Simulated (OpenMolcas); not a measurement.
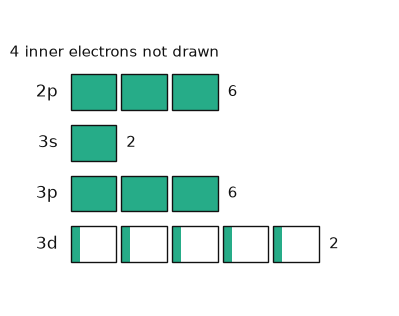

The outer shells of the leading configuration of the lowest level: a box for each of the 2l + 1 orbitals, shaded by the share of the shell that is filled, with the electron count at the right.

## Run report: V³⁺, multiconfigurational calculation

- system: V³⁺, among 4 point charges of −2.4 e at 1.75 Å, square (D4h), whose field is part of the energies.
- method: state-averaged CASSCF, active space 2 electrons in the shell 3d, basis ANO-RCC-VTZP, DKH2 scalar Hamiltonian, spin-orbit coupling by RASSI with atomic mean-field integrals (OpenMolcas)

Input file:
```
&GATEWAY
Coord
1

V 0.0 0.0 0.0
Basis=ANO-RCC-VTZP
Group=XYZ
NoMove
AngMom=0.0 0.0 0.0
AMFI
XField
2 Angstrom 0
1.750000 0.000000 0.000000 -2.400000
0.000000 1.750000 0.000000 -2.400000
&SEWARD
&RASSCF
FileOrb=start.orb
Symmetry=1
Spin=3
nActEl=2 0 0
Inactive=3 6
Ras2=5 0
CIRoot=10 10 1
SDav=10
CIMx=300
Iter=120 100
PrWF=0.3
OrbListing=Nothing
MaxOrb=0
SupSym
1
15 4 5 6 7 8 12 13 14 15 16 17 18 19 20 21
0
LevShft=1.5
>>> COPY $Project.JobIph JOB001
&RASSCF
FileOrb=start.orb
Symmetry=1
Spin=1
nActEl=2 0 0
Inactive=3 6
Ras2=5 0
CIRoot=15 15 1
SDav=15
CIMx=300
Iter=120 100
PrWF=0.3
OrbListing=Nothing
MaxOrb=0
SupSym
1
15 4 5 6 7 8 12 13 14 15 16 17 18 19 20 21
0
LevShft=1.5
>>> COPY $Project.JobIph JOB002
&RASSI
NrOfJobIphs=2 10 15
1 2 3 4 5 6 7 8 9 10
1 2 3 4 5 6 7 8 9 10 11 12 13 14 15
IphNames
JOB001
JOB002
EJob
SpinOrbit
DIPRint=1.0
SOCoupling=1000.0
Subsets=2
Property=9
'ANGMOM' 1 'ANGMOM' 2 'ANGMOM' 3 'MLTPL  1' 1 'MLTPL  1' 2 'MLTPL  1' 3
'AMFI' 1 'AMFI' 2 'AMFI' 3
SOProperty=3
'ANGMOM' 1 'ANGMOM' 2 'ANGMOM' 3
```

The file start.orb holds starting orbitals from an earlier step. A driver script formed the levels outside the program, from RASSI's spin-orbit matrix and the active-space energies, averaged over the components of each term or state.

Hardware: 1 thread of Arm Neoverse V1, 24 GiB of memory available, shared host.

Run as:
```bash
OMP_NUM_THREADS=1 MOLCAS_MEM=1689 MOLCAS_PROJECT=a pymolcas a.inp > a.log  # once for each step of the input, in one work folder
```

Output (extracts):
```
--- SEWARD ---
Basis set label: V.ANO-RCC...6S5P3D2F1G.

      Electronic valence basis set:
      ------------------
      Associated Effective Charge  23.000000 au
      Associated Actual Charge     23.000000 au
      Nuclear Model: Point charge

      Shell  nPrim  nBasis  Cartesian Spherical Contaminant
         s      21       6        X
         p      15       5        X
         d      10       3                 X
         f       6       2                 X
         g       4       1                 X
                  Relativistic Douglas-Kroll-Hess integrals:
                    - DKH order of Hamiltonian: 2
                    - DKH order of Properties : 0
                  Atomic mean-field integrals
--- RASSCF ---
Wave function specifications:
      -----------------------------

      Number of closed shell electrons          18
      Number of electrons in active shells       2
      Max number of holes in RAS1 space          0
      Max nr of electrons in RAS3 space          0
      Number of inactive orbitals                9
      Number of active orbitals                  5
      Number of secondary orbitals              45
      Spin quantum number                      1.0
      State symmetry                             1
Orbital specifications:
      -----------------------

      Symmetry species                           1   2
                                                ag  au
      Frozen orbitals                            0   0
      Inactive orbitals                          3   6
      Active orbitals                            5   0
      RAS1 orbitals                              0   0
      RAS2 orbitals                              5   0
      RAS3 orbitals                              0   0
      Secondary orbitals                        22  23
      Deleted orbitals                           0   0
      Number of basis functions                 30  29
      Number of CSFs                            10
      Number of root(s) required                10
      Iter CI   SX   CI       RASSCF       Energy    max ROT     max BLB   max BLB  Level Ln srch  Step   QN
          iter iter root      energy       change     param      element    value   shift minimum  type update
 Nr of preliminary CI iterations:   1
        1   1   10    0  -954.92856310    0.00E+00   1.80E-01*   5  11 2 -3.71E-01*  1.02   0.00    SX    NO
        2   1   10    0  -955.07357372   -1.45E-01* -7.57E-02    6  12 2  6.26E-02*  1.08   0.00    SX    NO
        3   1   10    0  -955.08644332   -1.29E-02* -3.81E-02    8  16 1  2.79E-02*  1.09   0.00    SX    NO
        4   1    9    0  -955.08971636   -3.27E-03* -1.87E-02    8  16 1  1.33E-02*  1.10   0.00    SX    NO
        5   1    9    0  -955.09071549   -9.99E-04* -2.31E-02    8  16 1  6.39E-03*  1.11   2.35    LS   YES
        6   1    8    0  -955.09120249   -4.87E-04* -5.38E-03    6  15 2  2.91E-03*  1.11   1.09    QN   YES
        7   1    8    0  -955.09125348   -5.10E-05*  5.08E-03    8  16 1 -1.73E-03*  1.12   1.96    LS   YES
        8   1    7    0  -955.09126959   -1.61E-05* -2.82E-03    8  16 1 -1.32E-03*  1.12   1.02    QN   YES
        9   1    7    0  -955.09127531   -5.72E-06* -1.01E-03    6  15 2 -4.67E-04*  1.12   1.35    QN   YES
       10   1    7    0  -955.09127614   -8.27E-07*  2.60E-04    6  15 2 -1.21E-04*  1.12   1.21    QN   YES
       11   1    6    0  -955.09127623   -9.58E-08*  1.59E-04    8  16 1  4.50E-05   1.12   1.39    QN   YES
       12   1    6    0  -955.09127626   -2.29E-08* -7.25E-05    6  15 2  3.09E-05   1.12   1.36    QN   YES
       13   1    5    0  -955.09127626   -5.80E-09  -2.92E-05    6  15 2  1.60E-05   1.12   1.40    QN   YES
      Convergence after 13 iterations
       14   1    5    0  -955.09127626   -1.19E-09  -2.92E-05    8  21 1  5.01E-06   1.12   1.40    QN   YES
      Natural orbitals and occupation numbers for root  1
      sym 1:   0.012725   0.987275   0.987275  -0.000000   0.012725
      Natural orbitals and occupation numbers for root  2
      sym 1:  -0.000000   0.028137   0.971863   0.971863   0.028137
      Natural orbitals and occupation numbers for root  3
      sym 1:  -0.000000   0.971863   0.971863   0.028137   0.028137
::    RASSCF root number  1 Total energy:   -955.18157781
::    RASSCF root number  2 Total energy:   -955.16641544
::    RASSCF root number  3 Total energy:   -955.16641544
::    RASSCF root number  4 Total energy:   -955.11832464
::    RASSCF root number  5 Total energy:   -955.10091419
::    RASSCF root number  6 Total energy:   -955.10091419
::    RASSCF root number  7 Total energy:   -955.07134873
::    RASSCF root number  8 Total energy:   -955.04123606
::    RASSCF root number  9 Total energy:   -955.04123606
::    RASSCF root number 10 Total energy:   -954.92438008
--- RASSCF ---
Wave function specifications:
      -----------------------------

      Number of closed shell electrons          18
      Number of electrons in active shells       2
      Max number of holes in RAS1 space          0
      Max nr of electrons in RAS3 space          0
      Number of inactive orbitals                9
      Number of active orbitals                  5
      Number of secondary orbitals              45
      Spin quantum number                      0.0
      State symmetry                             1
Orbital specifications:
      -----------------------

      Symmetry species                           1   2
                                                ag  au
      Frozen orbitals                            0   0
      Inactive orbitals                          3   6
      Active orbitals                            5   0
      RAS1 orbitals                              0   0
      RAS2 orbitals                              5   0
      RAS3 orbitals                              0   0
      Secondary orbitals                        22  23
      Deleted orbitals                           0   0
      Number of basis functions                 30  29
      Number of CSFs                            15
      Number of root(s) required                15
      Iter CI   SX   CI       RASSCF       Energy    max ROT     max BLB   max BLB  Level Ln srch  Step   QN
          iter iter root      energy       change     param      element    value   shift minimum  type update
 Nr of preliminary CI iterations:   1
        1   1    8    0  -955.02085058    0.00E+00   8.49E-03    8  21 1  6.32E-03*  1.10   0.00    SX    NO
        2   1    9    0  -955.02147145   -6.21E-04* -5.15E-03    4  12 2 -5.49E-03*  1.09   0.00    SX    NO
        3   1    9    0  -955.02166570   -1.94E-04*  3.62E-03    4  12 2 -2.84E-03*  1.08   0.00    SX    NO
        4   1    8    0  -955.02175064   -8.49E-05*  2.56E-03    4  12 2 -1.66E-03*  1.08   0.00    SX    NO
        5   1    8    0  -955.02179107   -4.04E-05*  3.76E-03    4  12 2 -1.02E-03*  1.08   2.50    LS   YES
        6   1    7    0  -955.02182424   -3.32E-05*  2.09E-03    5  13 1 -2.81E-04*  1.07   1.56    LS   YES
        7   1    7    0  -955.02182916   -4.92E-06* -2.64E-04    3  11 1 -4.66E-04*  1.07   1.01    QN   YES
        8   1    7    0  -955.02183015   -9.83E-07*  2.15E-04    3  11 1 -2.18E-04*  1.07   1.81    LS   YES
        9   1    6    0  -955.02183039   -2.48E-07* -8.75E-05    4   9 2 -6.26E-05   1.07   1.00    QN   YES
       10   1    6    0  -955.02183043   -3.52E-08* -1.24E-04    4  15 2  3.15E-05   1.07   2.42    LS   YES
       11   1    6    0  -955.02183045   -1.84E-08*  3.58E-05    4  12 2 -8.37E-05   1.07   1.00    QN   YES
       12   1    5    0  -955.02183045   -6.95E-09   1.28E-05    4   9 2  2.31E-05   1.07   1.33    QN   YES
      Convergence after 12 iterations
       13   1    5    0  -955.02183046   -8.48E-10   1.28E-05    4  15 2 -8.01E-06   1.07   1.33    QN   YES
      Natural orbitals and occupation numbers for root  1
      sym 1:   0.040152   0.959848   0.959848  -0.000000   0.040152
      Natural orbitals and occupation numbers for root  2
      sym 1:   0.000000   0.983949   0.983949   0.016051   0.016051
      Natural orbitals and occupation numbers for root  3
      sym 1:  -0.000000   0.006220   0.993780   0.006220   0.993780
::    RASSCF root number  1 Total energy:   -955.12057770
::    RASSCF root number  2 Total energy:   -955.11939168
::    RASSCF root number  3 Total energy:   -955.11226904
::    RASSCF root number  4 Total energy:   -955.11226904
::    RASSCF root number  5 Total energy:   -955.10931298
::    RASSCF root number  6 Total energy:   -955.07171916
::    RASSCF root number  7 Total energy:   -955.04025924
::    RASSCF root number  8 Total energy:   -955.04010048
::    RASSCF root number  9 Total energy:   -955.04010048
::    RASSCF root number 10 Total energy:   -954.99236277
::    RASSCF root number 11 Total energy:   -954.98537369
::    RASSCF root number 12 Total energy:   -954.98537369
::    RASSCF root number 13 Total energy:   -954.91381540
::    RASSCF root number 14 Total energy:   -954.89000958
::    RASSCF root number 15 Total energy:   -954.79452189
--- RASSI ---
SPIN-FREE ENERGIES:
  (Shifted by EMIN (a.u.) =       -955.1815778062)

 SF State       Relative EMIN(au)   Rel lowest level(eV)    D:o, cm**(-1)      L_eff

     1             0.0000000000        0.0000000000              0.0000         2.8
     2             0.0151623707        0.4125891252           3327.7557         2.6
     3             0.0151623707        0.4125891252           3327.7557         2.6
    11             0.0610001056        1.6598974341          13387.9757         2.9
    12             0.0621861263        1.6921707016          13648.2771         3.0
     4             0.0632531615        1.7212062076          13882.4643         3.0
    13             0.0693087633        1.8859875284          15211.5153         3.6
    14             0.0693087633        1.8859875284          15211.5153         3.6
    15             0.0722648292        1.9664261802          15860.2968         3.7
     6             0.0806636157        2.1949688038          17703.6173         2.8
     5             0.0806636157        2.1949688038          17703.6173         2.8
    16             0.1098586451        2.9894060244          24111.1856         2.1
     7             0.1102290768        2.9994859836          24192.4860         3.0
     8             0.1403417444        3.8188934128          30801.4526         2.0
     9             0.1403417444        3.8188934128          30801.4526         2.0
    17             0.1413185706        3.8454742090          31015.8412         3.4
    18             0.1414773236        3.8497940982          31050.6834         3.0
    19             0.1414773236        3.8497940982          31050.6834         3.0
    20             0.1892150387        5.1488035010          41527.9009         3.2
    21             0.1962041149        5.3389859545          43061.8258         3.6
    22             0.1962041149        5.3389859545          43061.8258         3.6
    10             0.2571977223        6.9987065628          56448.3753         1.3
    23             0.2677624034        7.2861861824          58767.0548         3.4
    24             0.2915682280        7.9339756692          63991.8294         4.0
    25             0.3870559115       10.5323279070          84948.9535         1.9
     Dipole printing threshold changed to   1.00000000E+00
Eigenvalues of complex Hamiltonian:
   -----------------------------------
  (Shifted by EMIN (a.u.) =       -955.1815778062)

 SO State       Relative EMIN(au)   Rel lowest level(eV)    D:o, cm**(-1)     J-value

     1            -0.0001404001        0.0000000000              0.0000         2.9
     2            -0.0000755903        0.0017635628             14.2241         2.9
     3            -0.0000755903        0.0017635628             14.2241         2.9
     4             0.0147231255        0.4044571349           3262.1668         2.6
     5             0.0148178027        0.4070334337           3282.9460         2.8
     6             0.0152071097        0.4176270172           3368.3891         2.8
     7             0.0152071097        0.4176270172           3368.3891         2.8
     8             0.0155515785        0.4270004891           3443.9912         2.5
     9             0.0155730739        0.4275854107           3448.7089         2.6
    10             0.0609292944        1.6617910455          13403.2487         2.2
    11             0.0621666538        1.6954613081          13674.8177         2.4
    12             0.0631629735        1.7225725487          13893.4846         2.5
    13             0.0631629735        1.7225725487          13893.4846         2.5
    14             0.0632390987        1.7246440202          13910.1921         2.7
    15             0.0693636036        1.8913002903          15254.3656         3.4
    16             0.0693636036        1.8913002903          15254.3656         3.4
    17             0.0722841642        1.9707727922          15895.3545         3.7
    18             0.0796056544        2.1700006887          17502.2359         1.6
    19             0.0796069296        2.1700353892          17502.5158         1.5
    20             0.0806733713        2.1990547471          17736.5727         1.8
    21             0.0806733713        2.1990547471          17736.5727         1.8
    22             0.0817555156        2.2285013934          17974.0759         1.5
    23             0.0817646920        2.2287510962          17976.0899         1.5
    24             0.1098610004        2.9932905969          24142.5168         2.1
    25             0.1101978590        3.0024569842          24216.4487         2.7
    26             0.1102500546        3.0038772995          24227.9043         2.5
    27             0.1102500546        3.0038772995          24227.9043         2.5
    28             0.1396187055        3.8030390033          30673.5782         2.2
    29             0.1396187055        3.8030390033          30673.5782         2.2
    30             0.1401191957        3.8166580362          30783.4231         1.8
    31             0.1401356898        3.8171068640          30787.0431         1.7
    32             0.1402883241        3.8212602545          30820.5425         2.0
    33             0.1405677672        3.8288642864          30881.8731         1.8
    34             0.1416762462        3.8590275382          31125.1562         2.6
    35             0.1422145397        3.8736752500          31243.2979         2.4
    36             0.1422145397        3.8736752500          31243.2979         2.4
    37             0.1892475483        5.1535086134          41565.8502         2.6
    38             0.1962168863        5.3431539614          43095.4430         2.7
    39             0.1962168863        5.3431539614          43095.4430         2.7
    40             0.2571194567        7.0003973283          56462.0122         1.8
    41             0.2572062393        7.0027588037          56481.0588         1.6
Weights of the five most important spin-orbit-free states for each spin-orbit state.

 SO State  Total energy (au)           Spin-free states, spin, and weights
 -------------------------------------------------------------------------------------------------------
    1        -0.000140       1 1.0  0.9912    3 1.0  0.0043    2 1.0  0.0043   16 0.0  0.0001   15 0.0  0.0000
    2        -0.000076       1 1.0  0.9958    3 1.0  0.0039    2 1.0  0.0002   13 0.0  0.0001   19 0.0  0.0000
    3        -0.000076       1 1.0  0.9958    2 1.0  0.0039    3 1.0  0.0002   14 0.0  0.0001   18 0.0  0.0000
    4         0.014723       3 1.0  0.5000    2 1.0  0.5000    6 1.0  0.0000    5 1.0  0.0000    8 1.0  0.0000
    5         0.014818       2 1.0  0.4954    3 1.0  0.4954    1 1.0  0.0087   15 0.0  0.0003   16 0.0  0.0002
    6         0.015207       3 1.0  0.9956    1 1.0  0.0041    4 1.0  0.0002   13 0.0  0.0000    7 1.0  0.0000
    7         0.015207       2 1.0  0.9956    1 1.0  0.0041    4 1.0  0.0002   14 0.0  0.0000    7 1.0  0.0000
    8         0.015552       2 1.0  0.4995    3 1.0  0.4995   12 0.0  0.0006    4 1.0  0.0004    6 1.0  0.0000
    9         0.015573       2 1.0  0.4997    3 1.0  0.4997   11 0.0  0.0004    7 1.0  0.0001    6 1.0  0.0000
   10         0.060929      11 0.0  0.9947    5 1.0  0.0024    6 1.0  0.0024    3 1.0  0.0002    2 1.0  0.0002
   11         0.062167      12 0.0  0.9820    4 1.0  0.0154    6 1.0  0.0009    5 1.0  0.0009    3 1.0  0.0004
   12         0.063163       4 1.0  0.9897   14 0.0  0.0042   13 0.0  0.0042    6 1.0  0.0006    5 1.0  0.0006
```

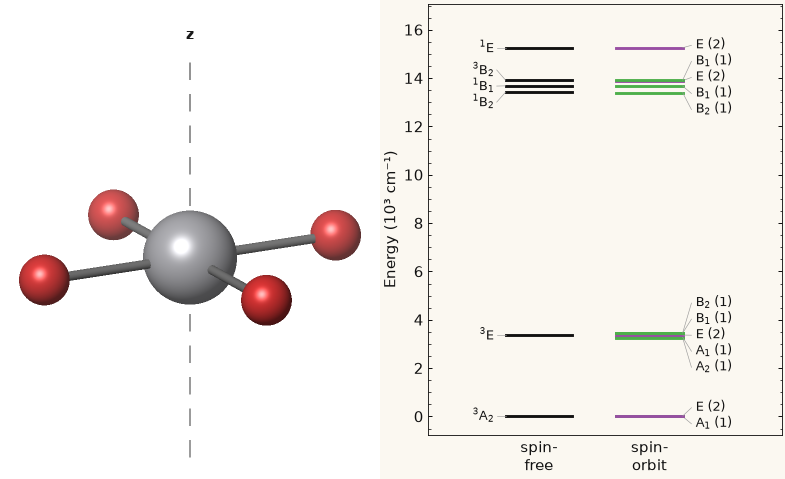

V³⁺ (3d²) among 4 point charges of −2.4 e at 1.75 Å, arranged as: square (D4h), with its levels. Labels give the representation in O, Td, D4 or D3 as the site allows (double group for half-integer spin) where it could be assigned and, in brackets, the degeneracy; spin-free states, where drawn, share the zero of the spin-orbit levels. The ground level is A₁, non-degenerate, 100 % from states of spin multiplicity 3. The next level lies at 14 cm⁻¹ (E). The lowest spin-free state is ³A₂; of the same spin there follow at 3,330 cm⁻¹ (³E) and 13,900 cm⁻¹ (³B₂) above it.

Results in brief:

```tsv
quantity	value
outcome	converged
energy of the lowest spin-free term	−955.18158 hartree
energy of the lowest spin-orbit level	−955.18172 hartree
largest spread among components of a term	0.0 cm⁻¹
wall time	32 s
```

Remarks:

Without dynamic correlation the splittings between terms come out too large, often by 20 to 50 %. Limits: point charges lack covalency, field too small at true ligand charges.
